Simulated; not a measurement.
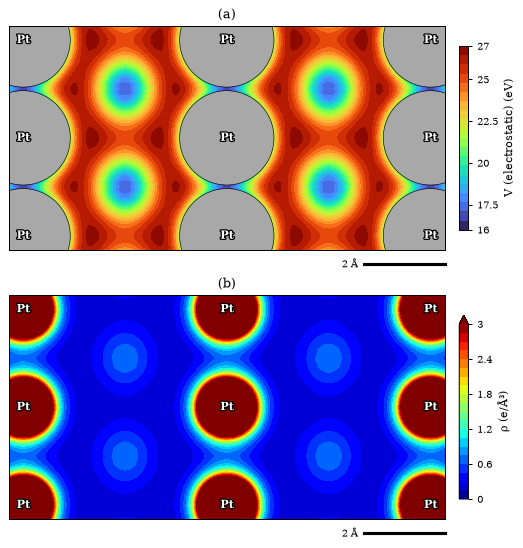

Pt. (a) electrostatic potential energy of an electron; (b) valence pseudo-density on the (11̄0) plane of the conventional cell. Grey discs cover the atomic cores in the potential map.

Space group Fmmm; a structure from a database of computed crystals, not necessarily the ambient phase; changed on purpose from its base cell (engineering shear strain xz -0.3000, engineering shear strain yz +0.0000); computed pressure about 37 GPa in this cell; PAW files of the earlier set (soft_1).

The calculation used an electronic-structure code, DFT LDA, scalar-relativistic, plane waves, PAW.

In a PAW calculation such maps are meaningful between the atoms, not at the nuclei.

Input

```
crystal:
  lattice:
    - [-1.7831685446, 1.5505813431, 1.7831685446]
    - [1.3179941416, -1.5505813431, 1.3179941416]
    - [1.7831685446, 1.5505813431, -1.7831685446]
  atoms:
    - { symbol: Pt, position: [0.0, 0.0, 0.0] }
basis:
  ecutwfc: 420
kpoints:
  mp_grid: { grid: [20, 20, 20] }
hamiltonian:
  xc: lda
  pseudopotentials: { kind: paw, paw: { folder: soft_1 } }
scf:
  occupations: { method: gaussian, width: 0.15 }
output:
  forces: true
  stress: true
  eigenvalues: true
  write_density: true
  write_potential: true
  elf: true
  volumetric_format: npy
```

Run with:

```sh
dft run input.yaml --threads 1 --pin off --max-ram 2048MiB --backend cpu --events-out ev --progress --plain --runs-dir out
```

Below, planes, directions and counts refer to the conventional cell (a = 3.10 Å, b = 3.73 Å, c = 5.04 Å, α = 90.00°, β = 90.00°, γ = 90.00°).

**Describe what can be read from this map.**

- The plane passes through Pt nuclei.
- Pt–Pt (2.42 Å): ρ is about 0.7 e/Å³ halfway.
- Between the atoms the lowest density in this plane is 0.19 e/Å³.
- Outside the cores the potential energy rises away from the atoms and is highest about 1.7 Å from the nearest atoms; its zero is arbitrary.

**Metal or insulator at this level of theory?**

It is gapless in this calculation (a metal or semimetal).

The LDA single point behind this took 33 s (wall time) on one thread of Arm Neoverse N1, with a peak memory of 0.45 GiB. The host was shared with other jobs. The program was a development build.
